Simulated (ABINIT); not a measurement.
## TiAl$_{3}$: single-point calculation

The run: single-point calculation of TiAl$_{3}$ (I4/mmm, 4 atoms in the cell). Method and program: Kohn-Sham DFT of a periodic cell, LDA, PseudoDojo NC SR LDA v0.4.1 standard, no spin polarisation (ABINIT 10.8.3).

The structure derives from a Materials Project entry.

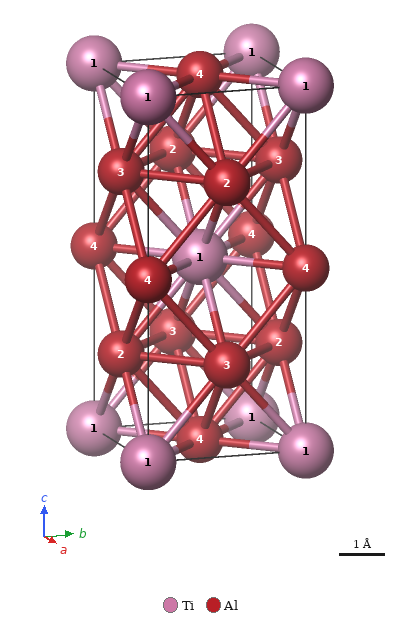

Fig. 1: The structure as given in the input (ball-and-stick view of the cell 2 times as large as that of the calculation, set on its symmetry axes, seen slightly off an axis; atoms are numbered from 1 in the order of the input). An atom can appear more than once, as a periodic image. Near neighbours in the periodic cell (some may lie outside the picture): Ti has 12 Al at 2.67 to 2.84 Å; Al has 8 Al at 2.67 to 2.84 Å and 4 Ti at 2.67 to 2.84 Å.

**The input**
```
# Pseudopotentials
pp_dirpath "./"
pseudos "Ti.upf, Al.upf"

# Structure
acell 9.4605141716 9.4605141716 9.4605141716
rprim
    -0.3770783903     0.3770783903     0.8459454918
     0.3770783903    -0.3770783903     0.8459454918
     0.3770783903     0.3770783903    -0.8459454918
ntypat 2
znucl 22 13
natom 4
typat 1 2 2 2
xred
     0.0000000000     0.0000000000     0.0000000000
     0.2500000000     0.7500000000     0.5000000000
     0.7500000000     0.2500000000     0.5000000000
     0.5000000000     0.5000000000     0.0000000000
chkprim 0
chksymtnons 0
tolsym 1.0e-6

# Plane-wave basis
ecut 1142.878222 eV

# k points
kptopt 1
ngkpt 8 8 8
nshiftk 1
shiftk 0.0 0.0 0.0

# Exchange and correlation
ixc 7

# Bands and occupations
nband 15
occopt 3
tsmear 0.05 eV

# SCF cycle
nstep 100
tolvrs 1.0e-10

# Output
iomode 3
prtwf 0
prtden 0
prteig 0
prtebands 0
enunit 1
```

Command:
```bash
mpirun --bind-to none -np 4 abinit run.abi > log 2>&1
```

**What the program printed**
```
.Version 10.8.3 of ABINIT
 Symmetries : space group I4/m m m (#139); Bravais tI (body-center tetrag.)
================================================================================
 Values of the parameters that define the memory need of the present run
     intxc =       0    ionmov =       0      iscf =       7    lmnmax =       6
     lnmax =       6     mgfft =      60  mpssoang =       3    mqgrid =    3001
     natom =       4  nloc_mem =       1    nspden =       1   nspinor =       1
    nsppol =       1      nsym =      16    n1xccc =    2501    ntypat =       2
    occopt =       3   xclevel =       1
       mpw =        5328          nfft =      216000          nkpt =          59
================================================================================
================================================================================

--------------------------------------------------------------------------------
------------- Echo of variables that govern the present computation ------------
--------------------------------------------------------------------------------
 -outvars: echo values of preprocessed input variables --------
            acell      9.4605141716E+00  9.4605141716E+00  9.4605141716E+00 Bohr
              amu      4.78800000E+01  2.69815390E+01
          chkprim           0
      chksymtnons           0
             ecut      4.20000000E+01 Hartree
           enunit           1
                       outvar_i_n : Printing only first  50 k-points.
              ixc           7
                       outvar_i_n : Printing only first  50 k-points.
         kptrlatt        8    0    0      0    8    0      0    0    8
          kptrlen      5.70776873E+01
            natom           4
            nband          15
            ngfft          60      60      60
             nkpt          59
            nstep         100
             nsym          16
           ntypat           2
                       prtocc : prtvol=0, do not print more k-points.
           occopt           3
           prtden           0
        prtebands           0
           prteig           0
            prtwf           0
            rprim     -3.7707839030E-01  3.7707839030E-01  8.4594549180E-01
                       3.7707839030E-01 -3.7707839030E-01  8.4594549180E-01
                       3.7707839030E-01  3.7707839030E-01 -8.4594549180E-01
          spgroup         139
           tolsym      1.00000000E-06
           tolvrs      1.00000000E-10
           tsmear      1.83746611E-03 Hartree
            typat      1  2  2  2
                       outvars : Printing only first  50 k-points.
           xangst      0.0000000000E+00  0.0000000000E+00  0.0000000000E+00
                       1.8877632088E+00 -3.5250283395E-16  2.1175235935E+00
                       1.1750094465E-16  1.8877632088E+00  2.1175235935E+00
                      -3.0528731360E-17 -3.0528731360E-17  4.2350471869E+00
            xcart      0.0000000000E+00  0.0000000000E+00  0.0000000000E+00
                       3.5673554552E+00 -6.6613381478E-16  4.0015396568E+00
                       2.2204460493E-16  3.5673554552E+00  4.0015396568E+00
                      -5.7690941242E-17 -5.7690941242E-17  8.0030793136E+00
             xred      0.0000000000E+00  0.0000000000E+00  0.0000000000E+00
                       2.5000000000E-01  7.5000000000E-01  5.0000000000E-01
                       7.5000000000E-01  2.5000000000E-01  5.0000000000E-01
                       5.0000000000E-01  5.0000000000E-01 -1.6171907164E-17
            znucl       22.00000   13.00000

================================================================================

 chkinp: Checking input parameters for consistency.

================================================================================
== DATASET  1 ==================================================================

--- !DatasetInfo
iteration_state: {dtset: 1, }
dimensions: {natom: 4, nkpt: 59, mband: 15, nsppol: 1, nspinor: 1, nspden: 1, mpw: 5328, }
cutoff_energies: {ecut:  42.0, pawecutdg:  -1.0, }
electrons: {nelect:   2.10000000E+01, charge:   0.00000000E+00, occopt:   3.00000000E+00, tsmear:   1.83746611E-03, }
meta: {optdriver: 0, ionmov: 0, optcell: 0, iscf: 7, paral_kgb: 0, }
...

 Exchange-correlation functional for the present dataset will be:
  LDA: Perdew-Wang 92 LSD fit to Ceperley-Alder data - ixc=7
  J.P.Perdew and Y.Wang, PRB 45, 13244 (1992)

 Real(R)+Recip(G) space primitive vectors, cartesian coordinates (Bohr,Bohr^-1):
 R(1)= -3.5673555  3.5673555  8.0030793  G(1)=  0.0000000  0.1401598  0.0624760
 R(2)=  3.5673555 -3.5673555  8.0030793  G(2)=  0.1401598  0.0000000  0.0624760
 R(3)=  3.5673555  3.5673555 -8.0030793  G(3)=  0.1401598  0.1401598  0.0000000
 Unit cell volume ucvol=  4.0738955E+02 bohr^3
 Angles (23,13,12)=  1.35694343E+02  1.35694343E+02  6.44532411E+01 degrees

 getcut: wavevector=  0.0000  0.0000  0.0000  ngfft=  60  60  60
         ecut(hartree)=     42.000   => boxcut(ratio)=   2.17500

--- Pseudopotential description ------------------------------------------------
- pspini: atom type   1  psp file is ./Ti.upf
12 -1012 2 -1 1568                            pspcod,pspxc,lmax,lloc,mmax
     nproj     2     2     2

- pspini: atom type   2  psp file is ./Al.upf
12 -1012 2 -1 1854                            pspcod,pspxc,lmax,lloc,mmax
     nproj     2     2     2

   3.47902934E+02                                ecore*ucvol(ha*bohr**3)
--------------------------------------------------------------------------------

================================================================================

--- !BeginCycle
iteration_state: {dtset: 1, }
solver: {iscf: 7, nstep: 100, nline: 4, wfoptalg: 0, }
tolerances: {tolvrs: 1.00E-10, }
...

     iter   Etot(hartree)      deltaE(h)  residm     vres2
 ETOT  1  -66.274005589388    -6.627E+01 1.149E-01 1.005E+03
 ETOT  2  -64.082415699123     2.192E+00 1.163E-01 3.190E+04
 ETOT  3  -66.421144757381    -2.339E+00 1.345E-02 1.040E+03
 ETOT  4  -66.491377333746    -7.023E-02 2.693E-02 8.228E+01
 ETOT  5  -66.497355562246    -5.978E-03 2.560E-03 1.713E+00
 ETOT  6  -66.497488412472    -1.329E-04 2.916E-03 2.666E-01
 ETOT  7  -66.497512261573    -2.385E-05 8.823E-04 3.291E-03
 ETOT  8  -66.497512687879    -4.263E-07 2.083E-03 4.196E-03
 ETOT  9  -66.497512943564    -2.557E-07 6.046E-04 7.847E-04
 ETOT 10  -66.497512996690    -5.313E-08 1.448E-03 8.707E-05
 ETOT 11  -66.497513003194    -6.505E-09 4.566E-04 1.163E-06
 ETOT 12  -66.497513003352    -1.571E-10 1.184E-03 2.985E-09
 ETOT 13  -66.497513003360    -8.171E-12 4.270E-04 3.152E-10
 ETOT 14  -66.497513003362    -2.075E-12 1.114E-03 8.275E-10
 ETOT 15  -66.497513003359     3.084E-12 4.260E-04 7.639E-11

 At SCF step   15       vres2   =  7.64E-11 < tolvrs=  1.00E-10 =>converged.

 Cartesian components of stress tensor (hartree/bohr^3)
  sigma(1 1)=  2.09698349E-07  sigma(3 2)=  0.00000000E+00
  sigma(2 2)=  2.09698349E-07  sigma(3 1)=  0.00000000E+00
  sigma(3 3)=  5.39220863E-08  sigma(2 1)=  0.00000000E+00

--- !ResultsGS
iteration_state: {dtset: 1, }
comment   : Summary of ground state results
lattice_vectors:
- [ -3.5673555,   3.5673555,   8.0030793, ]
- [  3.5673555,  -3.5673555,   8.0030793, ]
- [  3.5673555,   3.5673555,  -8.0030793, ]
lattice_lengths: [   9.46051,    9.46051,    9.46051, ]
lattice_angles: [135.694, 135.694,  64.453, ] # degrees, (23, 13, 12)
lattice_volume:   4.0738955E+02
convergence: {deltae:  3.084E-12, res2:  7.639E-11, residm:  4.260E-04, diffor: null, }
etotal    :  -6.64975130E+01
entropy   :   0.00000000E+00
fermie    :   3.21114483E-01
cartesian_stress_tensor: # hartree/bohr^3
- [  2.09698349E-07,   0.00000000E+00,   0.00000000E+00, ]
- [  0.00000000E+00,   2.09698349E-07,   0.00000000E+00, ]
- [  0.00000000E+00,   0.00000000E+00,   5.39220863E-08, ]
pressure_GPa:  -4.6418E-03
xred      :
- [  0.0000E+00,   0.0000E+00,   0.0000E+00, Ti]
- [  2.5000E-01,   7.5000E-01,   5.0000E-01, Al]
- [  7.5000E-01,   2.5000E-01,   5.0000E-01, Al]
- [  5.0000E-01,   5.0000E-01,  -1.6172E-17, Al]
cartesian_forces: # hartree/bohr
- [ -0.00000000E+00,  -0.00000000E+00,  -0.00000000E+00, ]
- [ -0.00000000E+00,  -0.00000000E+00,  -0.00000000E+00, ]
- [ -0.00000000E+00,  -0.00000000E+00,  -0.00000000E+00, ]
- [ -0.00000000E+00,  -0.00000000E+00,  -0.00000000E+00, ]
force_length_stats: {min:   0.00000000E+00, max:   0.00000000E+00, mean:   0.00000000E+00, }
...

 Integrated electronic density in atomic spheres:
 ------------------------------------------------
 Atom  Sphere_radius  Integrated_density
    1        2.00000          9.59837745
    2        2.00000          0.96921979
    3        2.00000          0.96921979
    4        2.00000          0.97946306
================================================================================

 ----iterations are completed or convergence reached----

 Mean square residual over all n,k,spin=   19.865E-07; max=  42.598E-05
 reduced coordinates (array xred) for    4 atoms
       0.000000000000      0.000000000000      0.000000000000
       0.250000000000      0.750000000000      0.500000000000
       0.750000000000      0.250000000000      0.500000000000
       0.500000000000      0.500000000000     -0.000000000000
 rms dE/dt=  0.0000E+00; max dE/dt=  0.0000E+00; dE/dt below (all hartree)
    1       0.000000000000      0.000000000000      0.000000000000
    2       0.000000000000      0.000000000000      0.000000000000
    3       0.000000000000      0.000000000000      0.000000000000
    4       0.000000000000      0.000000000000      0.000000000000

 cartesian coordinates (angstrom) at end:
    1      0.00000000000000     0.00000000000000     0.00000000000000
    2      1.88776320882138    -0.00000000000000     2.11752359346001
    3      0.00000000000000     1.88776320882138     2.11752359346001
    4     -0.00000000000000    -0.00000000000000     4.23504718692003

 cartesian forces (hartree/bohr) at end:
    1     -0.00000000000000    -0.00000000000000    -0.00000000000000
    2     -0.00000000000000    -0.00000000000000    -0.00000000000000
    3     -0.00000000000000    -0.00000000000000    -0.00000000000000
    4     -0.00000000000000    -0.00000000000000    -0.00000000000000
 frms,max,avg= 0.0000000E+00 0.0000000E+00   0.000E+00  0.000E+00  0.000E+00 h/b

 cartesian forces (eV/Angstrom) at end:
    1     -0.00000000000000    -0.00000000000000    -0.00000000000000
    2     -0.00000000000000    -0.00000000000000    -0.00000000000000
    3     -0.00000000000000    -0.00000000000000    -0.00000000000000
    4     -0.00000000000000    -0.00000000000000    -0.00000000000000
 frms,max,avg= 0.0000000E+00 0.0000000E+00   0.000E+00  0.000E+00  0.000E+00 e/A
 length scales=  9.460514171600  9.460514171600  9.460514171600 bohr
              =  5.006288499639  5.006288499639  5.006288499639 angstroms
 Fermi (or HOMO) energy (eV) =   8.73797   Average Vxc (eV)= -10.83136
 Eigenvalues (   eV  ) for nkpt=  59  k points:
 kpt#   1, nband= 15, wtk=  0.00195, kpt=  0.0000  0.0000  0.0000 (reduced coord)
 -47.01489  -23.65536  -23.65536  -23.58003   -1.53040    5.82170    6.09481    7.25548
   7.48084    7.48084    9.60789   10.60032   10.60032   11.07050   11.34803
 prteigrs : prtvol=0 or 1, do not print more k-points.

--- !EnergyTerms
iteration_state     : {dtset: 1, }
comment             : Components of total free energy in Hartree
kinetic             :  2.63856029954806E+01
hartree             :  1.88948375653757E+01
xc                  : -1.20942624632311E+01
Ewald energy        : -4.33310453770384E+01
psp_core            :  8.53981001104008E-01
local_psp           : -5.87721144431819E+01
non_local_psp       :  1.56589784183355E+00
internal            : -6.64971028796575E+01
'-kT*entropy'       : -4.10123701202521E-04
total_energy        : -6.64975130033587E+01
total_energy_eV     : -1.80948951073154E+03
band_energy         : -6.15003375389763E+00
...

 Cartesian components of stress tensor (hartree/bohr^3)
  sigma(1 1)=  2.09698349E-07  sigma(3 2)=  0.00000000E+00
  sigma(2 2)=  2.09698349E-07  sigma(3 1)=  0.00000000E+00
  sigma(3 3)=  5.39220863E-08  sigma(2 1)=  0.00000000E+00

-Cartesian components of stress tensor (GPa)         [Pressure= -4.6418E-03 GPa]
- sigma(1 1)=  6.16953844E-03  sigma(3 2)=  0.00000000E+00
- sigma(2 2)=  6.16953844E-03  sigma(3 1)=  0.00000000E+00
- sigma(3 3)=  1.58644255E-03  sigma(2 1)=  0.00000000E+00

== END DATASET(S) ==============================================================
================================================================================

 -outvars: echo values of variables after computation  --------
            acell      9.4605141716E+00  9.4605141716E+00  9.4605141716E+00 Bohr
           etotal     -6.6497513003E+01
            fcart     -0.0000000000E+00 -0.0000000000E+00 -0.0000000000E+00
                      -0.0000000000E+00 -0.0000000000E+00 -0.0000000000E+00
                      -0.0000000000E+00 -0.0000000000E+00 -0.0000000000E+00
                      -0.0000000000E+00 -0.0000000000E+00 -0.0000000000E+00
            rprim     -3.7707839030E-01  3.7707839030E-01  8.4594549180E-01
                       3.7707839030E-01 -3.7707839030E-01  8.4594549180E-01
                       3.7707839030E-01  3.7707839030E-01 -8.4594549180E-01
           strten      2.0969834935E-07  2.0969834935E-07  5.3922086332E-08
                       0.0000000000E+00  0.0000000000E+00  0.0000000000E+00
           xangst      0.0000000000E+00  0.0000000000E+00  0.0000000000E+00
                       1.8877632088E+00 -3.5250283395E-16  2.1175235935E+00
                       1.1750094465E-16  1.8877632088E+00  2.1175235935E+00
                      -3.0528731360E-17 -3.0528731360E-17  4.2350471869E+00
             xred      0.0000000000E+00  0.0000000000E+00  0.0000000000E+00
                       2.5000000000E-01  7.5000000000E-01  5.0000000000E-01
                       7.5000000000E-01  2.5000000000E-01  5.0000000000E-01
                       5.0000000000E-01  5.0000000000E-01 -1.6171907164E-17
 Calculation completed.
```

**Summary**

```json
{"quantity": "outcome", "value": "converged"}
{"quantity": "space group (tolerance 0.01 Å)", "value": "I4/mmm (139)"}
{"quantity": "electrons treated", "value": "21"}
{"quantity": "free energy", "value": "−1809.4895 eV"}
{"quantity": "Fermi energy", "value": "8.738 eV"}
{"quantity": "gap on the k-point mesh", "value": "none (metallic)"}
{"quantity": "pressure", "value": "0.00 GPa"}
{"quantity": "largest force (length of the vector)", "value": "under 0.001 eV/Å"}
{"quantity": "hardware", "value": "4 threads of AMD EPYC (Zen 5), 32 GiB of memory available, shared host"}
{"quantity": "wall time", "value": "55 s (CPU time 3.6 min)"}
{"quantity": "peak memory", "value": "0.48 GiB"}
```
